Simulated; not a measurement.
Geometry relaxation of GaSb (part 1 of 2)

GaSb (F-43m, 2 atoms in the cell), computed with DFT PBE, scalar-relativistic, plane waves, PAW, no spin polarisation.

The structure was made by swapping elements on the sites of another compound; it need not be a known phase. It belongs to a series of runs on one base structure; here: As -> Sb on all its sites, cell and atoms relaxed. Figures and captions count atoms from 1; the log counts them from 0 in places.

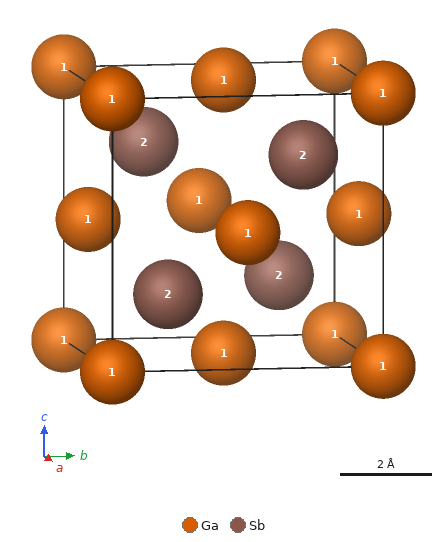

*The input geometry (spheres-only view of the cell 4 times as large as that of the calculation, set on its symmetry axes, seen slightly off an axis; atoms are numbered from 1 in the order of the input).*

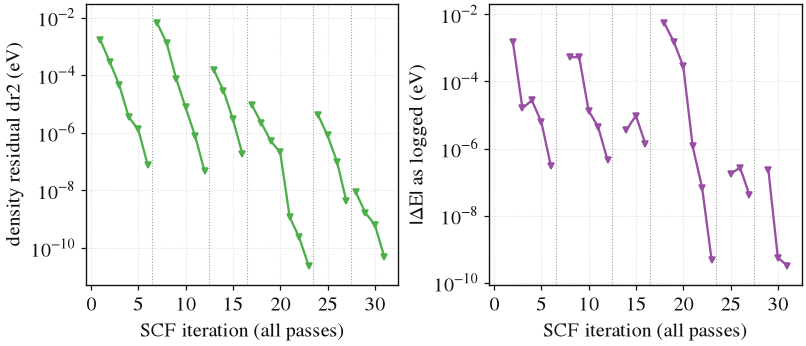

*Convergence of the self-consistent field: density residual dr2 and size of the energy change against the SCF iteration. The dotted lines part the SCF passes of the relaxation: geometry steps, rejected trials and re-solves on a re-selected basis.*

The 6 passes take 4 to 7 iterations each, 31 in all.

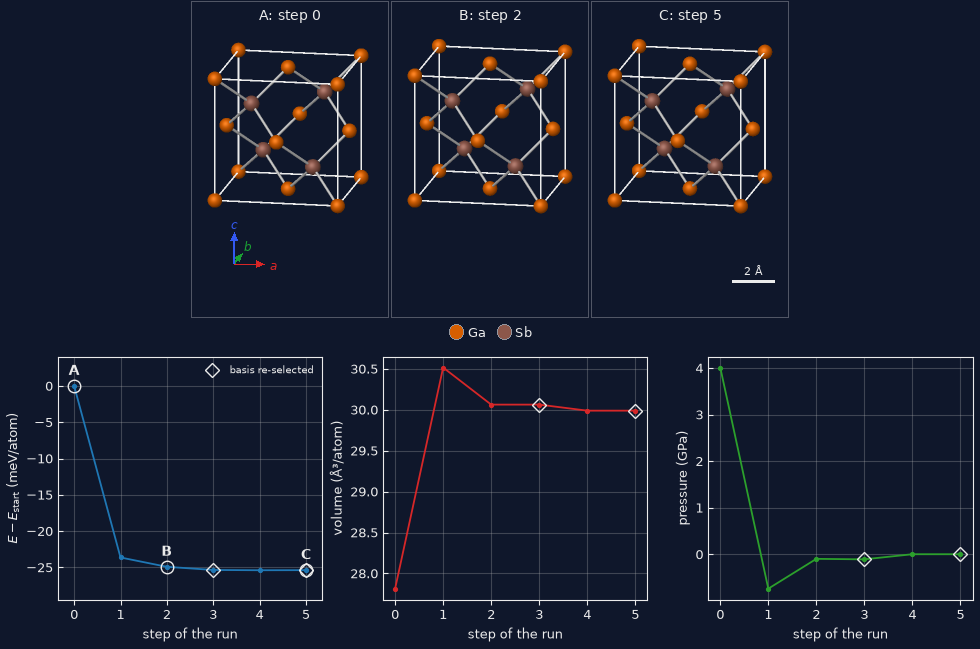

*Frames of the relaxation (ball-and-stick view of the cell 4 times as large as that of the calculation, set on its symmetry axes, seen slightly off an axis) above the curves, on which the letters mark them (the first geometry is step 0 here and step 1 in the log).*

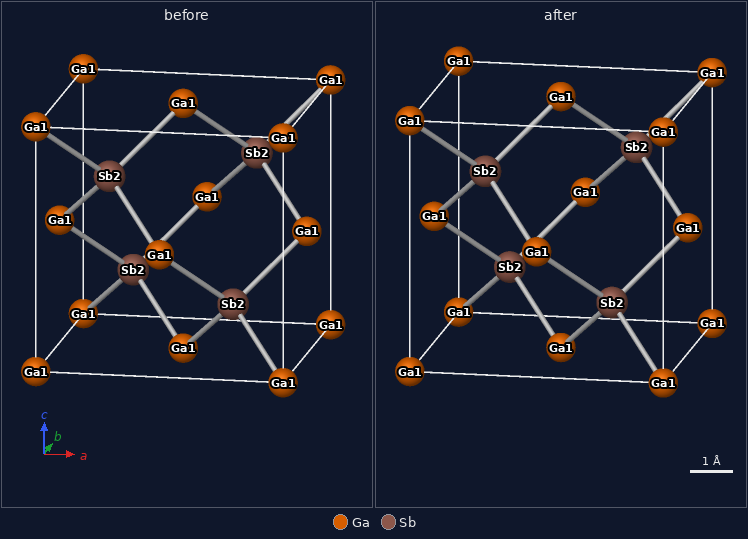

*Before (left) and after (right) the relaxation, at one scale (ball-and-stick view of the cell 4 times as large as that of the calculation, set on its symmetry axes, seen slightly off an axis).*

The atoms keep their places relative to the cell (all moves are under 0.005 Å). The drawn cell changes as follows: a = b = c 6.060 → 6.214 Å (+2.5 %); the volume changes by +7.8 %. Among the contacts that change: Ga1–Sb2 2.624 → 2.691 Å. The space group stays F-43m (No. 216). The energy falls by 25.4 meV per atom in 3 geometry steps. All forces vanish by symmetry, so only the cell relaxes. Pressure: 4.01 GPa at the start and 0.00 GPa at the end. 1 further SCF at an unchanged geometry re-selected the plane-wave basis for the new cell. The energy change given includes the shifts at the re-selections in mid-walk, which come without any move. A last SCF at the same geometry on a re-selected plane-wave basis shifts the energy by +0.0 meV per atom. (Atoms are counted from 1 in the order of the input.)

The input that produced these results follows, with the program's output.

The input
```yaml
crystal:
  lattice:
    - [0.0, 3.0298690183, 3.0298690183]
    - [3.0298690183, 0.0, 3.0298690183]
    - [3.0298690183, 3.0298690183, 0.0]
  atoms:
    - { symbol: Ga, position: [0.0, 0.0, 0.0] }
    - { symbol: Sb, position: [0.25, 0.25, 0.25] }
basis:
  ecutwfc: 420
kpoints:
  mp_grid: { grid: [10, 10, 10] }
hamiltonian:
  xc: pbe
scf:
  occupations: { method: gaussian, width: 0.01 }
output:
  forces: true
  stress: true
  eigenvalues: true
relax:
  adjacent_minimum: "off"
  f_tol: 0.01
  max_steps: 60
  cell: { stress_tol: 0.1 }
```

Launch command:
```bash
dft run input.yaml --threads 1 --pin off --max-ram 2560MiB --backend cpu --events-out ev --progress --plain --runs-dir out
```

What the program printed
```
Engine: dft, x86_64-unknown-linux-gnu
Pseudopotentials: kind: paw
Pseudopotential: Ga, paw, valence charge 13, recommended cutoff 420 eV (normal), Ga.paw
Pseudopotential: Sb, paw, valence charge 15, recommended cutoff 420 eV (normal), Sb.paw
Functional definition: PBE
  parameter kappa = 0.804
  parameter beta = 0.06672455060314922
  exchange = pbe_x(kappa = kappa, mu = beta*pi^2/3)
  correlation = pbe_c(beta = beta)
Crystal: 2 atoms, lattice volume = 55.629 Å³
Basis set: ecut = 420 eV, 1067 PW (Γ), exchange–correlation on 60×60×60 points (8 copies of the dense FFT grid, shifted against one another)
Bands: 18, of which v1, the nominal top of the filled ones, is band 14 counted from 1 (13 counted from 0)
Symmetry: 24 space group operations
Space group: F-43m (ITA 216), of the structure as read, at distance tolerance 3.8e-5 Å
k-points: 47 of 1000 (time reversal used)
Non-local potential: Ga, projectors of the file, l = 0: 2, l = 1: 2, l = 2: 3, l = 3: 1
Non-local potential: Sb, projectors of the file, l = 0: 2, l = 1: 2, l = 2: 2, l = 3: 2
PAW form: soft (Blöchl's): semilocal exchange-correlation on the pseudo side does not see the compensation charge
PAW one-centre angular grid: Ga, 590 points (default); XC on 64 Gauss nodes
PAW one-centre angular grid: Sb, 590 points (default); XC on 64 Gauss nodes
Initial density: superposition of atomic densities (neutral atoms: chi_scale 0, normalization atom), corrected by the library's trained network
Initial wavefunctions: pseudopotential atomic-orbital guess
Functional: x = pbe(κ = 0.804, μ = 0.2195149727645171), c = pbe(β = 0.06672455060314922)
SCF iter   1: F=—  HF=-10267.789293 eV  |F-HF|=—  |Δ(HF+E_count)|=         —  Δρ=1.40e-3  dr2=1.64e-3  ethr=1.77e-3  ⟨swp⟩=6.1  Hψ=4450  notcnv=0
preconditioner: auto → none  [insulator: Δε(μ)=0.236 eV  Ē_g=14.708 eV  σ=0.010 eV  W_gap=1.00  n_scr=14 (ndim 8)  ℏωp=21.1 eV  f_vac=0.085  D(μ)=0.00/eV (n_scr^D=0)  ε∞_Penn≈3.1]
SCF iter   2: F=—  HF=-10267.787808 eV  |F-HF|=—  |Δ(HF+E_count)|=   1.48e-3  Δρ=7.05e-4  dr2=2.78e-4  ethr=5.85e-6  ⟨swp⟩=2.4  Hψ=1861  notcnv=0
SCF iter   3: F=—  HF=-10267.787792 eV  |F-HF|=—  |Δ(HF+E_count)|=   1.60e-5  Δρ=2.77e-4  dr2=4.44e-5  ethr=9.94e-7  ⟨swp⟩=2.0  Hψ=1457  notcnv=0
SCF iter   4: F=—  HF=-10267.787819 eV  |F-HF|=—  |Δ(HF+E_count)|=   2.72e-5  Δρ=9.21e-5  dr2=3.46e-6  ethr=1.58e-7  ⟨swp⟩=2.0  Hψ=1353  notcnv=0
SCF iter   5: F=—  HF=-10267.787825 eV  |F-HF|=—  |Δ(HF+E_count)|=   6.23e-6  Δρ=5.56e-5  dr2=1.30e-6  ethr=1.23e-8  ⟨swp⟩=2.0  Hψ=1504  notcnv=0
SCF iter   6: F=-10267.787825 eV  HF=-10267.787825 eV  |F-HF|=3.63e-8  |Δ(HF+E_count)|=   3.11e-7  Δρ=1.73e-5  dr2=7.57e-8  ethr=3.57e-10  ⟨swp⟩=4.3  Hψ=4087  notcnv=0
SCF 1 converged in 6 iterations: F = -10267.787825 eV  dr2 = 7.57e-8
  greatest PAW one-centre occupation: 0.995 electrons in one spin orbital (limit 2), on the Sb atom at site 1 (counted from 0), in its partial waves of l = 2
relax step   1: F+E_penalty+E_count = -10267.78782513 eV  Δ(F+E_penalty+E_count) = +0.000e0 eV  max|allowed force component| = 1.665e-16 eV/Å  Δτ_max = 0.0000 Å  P = +4.010 GPa  Ω = 55.629 Å³  (6 SCF iters, dr2 threshold 1.00e-7 eV, accepted)
Crystal: 2 atoms, lattice volume = 61.032 Å³
Basis set: ecut = 420 eV, 1243 PW (Γ), exchange–correlation on 60×60×60 points (8 copies of the dense FFT grid, shifted against one another)
Initial density: handed on by an earlier stage of this run
Initial wavefunctions: those handed on with the density
iter 1 solved again at ethr=2.24e-5 eV; its pass at ethr=3.10e-3 eV (dr2=6.29e-3 eV) is discarded
SCF iter   1: F=—  HF=-10267.834032 eV  |F-HF|=—  |Δ(HF+E_count)|=         —  Δρ=2.89e-3  dr2=6.34e-3  ethr=2.24e-5  ⟨swp⟩=2.5  Hψ=6038  notcnv=0
preconditioner: auto → none  [insulator: Δε(μ)=0.291 eV  Ē_g=14.291 eV  σ=0.010 eV  W_gap=0.67  n_scr=14 (ndim 8)  ℏωp=20.2 eV  f_vac=0.121  D(μ)=0.31/eV (n_scr^D=0)  ε∞_Penn≈3.0]
SCF iter   2: F=—  HF=-10267.834556 eV  |F-HF|=—  |Δ(HF+E_count)|=   5.23e-4  Δρ=1.40e-3  dr2=1.31e-3  ethr=2.24e-5  ⟨swp⟩=2.0  Hψ=1060  notcnv=0
SCF iter   3: F=—  HF=-10267.835090 eV  |F-HF|=—  |Δ(HF+E_count)|=   5.34e-4  Δρ=2.99e-4  dr2=7.64e-5  ethr=4.69e-6  ⟨swp⟩=2.1  Hψ=1257  notcnv=0
SCF iter   4: F=—  HF=-10267.835076 eV  |F-HF|=—  |Δ(HF+E_count)|=   1.34e-5  Δρ=1.21e-4  dr2=7.57e-6  ethr=2.73e-7  ⟨swp⟩=2.1  Hψ=1300  notcnv=0
SCF iter   5: F=—  HF=-10267.835081 eV  |F-HF|=—  |Δ(HF+E_count)|=   4.44e-6  Δρ=4.45e-5  dr2=7.84e-7  ethr=2.70e-8  ⟨swp⟩=2.0  Hψ=1270  notcnv=0
SCF iter   6: F=-10267.835081 eV  HF=-10267.835081 eV  |F-HF|=2.04e-8  |Δ(HF+E_count)|=   4.53e-7  Δρ=5.69e-6  dr2=4.75e-8  ethr=7.14e-10  ⟨swp⟩=6.9  Hψ=4425  notcnv=0
SCF 2 converged in 6 iterations: F = -10267.835081 eV  dr2 = 4.75e-8
relax step   2: F+E_penalty+E_count = -10267.83508128 eV  Δ(F+E_penalty+E_count) = -4.726e-2 eV  max|allowed force component| = 2.139e-17 eV/Å  Δτ_max = 0.0000 Å  P = -0.736 GPa  Ω = 61.032 Å³  energy of the carried Pulay correction = -1.207e-3 eV  (6 SCF iters, dr2 threshold 2.00e-7 eV, accepted)
Crystal: 2 atoms, lattice volume = 60.127 Å³
Basis set: ecut = 420 eV, 1211 PW (Γ), exchange–correlation on 60×60×60 points (8 copies of the dense FFT grid, shifted against one another)
iter 1 solved again at ethr=7.15e-7 eV; its pass at ethr=3.10e-3 eV (dr2=2.00e-4 eV) is discarded
SCF iter   1: F=—  HF=-10267.837643 eV  |F-HF|=—  |Δ(HF+E_count)|=         —  Δρ=4.47e-4  dr2=1.47e-4  ethr=7.15e-7  ⟨swp⟩=3.4  Hψ=5737  notcnv=0
preconditioner: auto → none  [insulator: Δε(μ)=0.309 eV  Ē_g=14.369 eV  σ=0.010 eV  W_gap=0.67  n_scr=14 (ndim 8)  ℏωp=20.3 eV  f_vac=0.092  D(μ)=0.31/eV (n_scr^D=0)  ε∞_Penn≈3.0]
SCF iter   2: F=—  HF=-10267.837646 eV  |F-HF|=—  |Δ(HF+E_count)|=   3.64e-6  Δρ=2.15e-4  dr2=2.93e-5  ethr=5.24e-7  ⟨swp⟩=1.0  Hψ=846  notcnv=0
SCF iter   3: F=—  HF=-10267.837656 eV  |F-HF|=—  |Δ(HF+E_count)|=   9.48e-6  Δρ=6.44e-5  dr2=2.96e-6  ethr=1.05e-7  ⟨swp⟩=2.0  Hψ=1270  notcnv=0
SCF iter   4: F=-10267.837654 eV  HF=-10267.837654 eV  |F-HF|=3.83e-8  |Δ(HF+E_count)|=   1.38e-6  Δρ=2.01e-5  dr2=1.86e-7  ethr=7.14e-10  ⟨swp⟩=5.0  Hψ=4799  notcnv=0
SCF 3 converged in 4 iterations: F = -10267.837654 eV  dr2 = 1.86e-7
relax step   3: F+E_penalty+E_count = -10267.83765438 eV  Δ(F+E_penalty+E_count) = -2.573e-3 eV  max|allowed force component| = 4.337e-17 eV/Å  Δτ_max = 0.0000 Å  P = -0.096 GPa  Ω = 60.127 Å³  energy of the carried Pulay correction = -1.012e-3 eV  (4 SCF iters, dr2 threshold 2.00e-7 eV, accepted)
Initial wavefunctions: pseudopotential atomic-orbital guess (no wavefunctions were taken with the density)
iter 1 solved again at ethr=4.01e-7 eV; its pass at ethr=3.10e-3 eV (dr2=1.12e-4 eV) is discarded
```

Cost: the PBE cell relaxation behind this (2 atoms in its input) took 72 s of wall time on one thread of Intel Xeon at 2.5 GHz (Skylake/Cascade Lake), with a peak memory of 0.41 GiB. The host was shared, and the program was a development build.
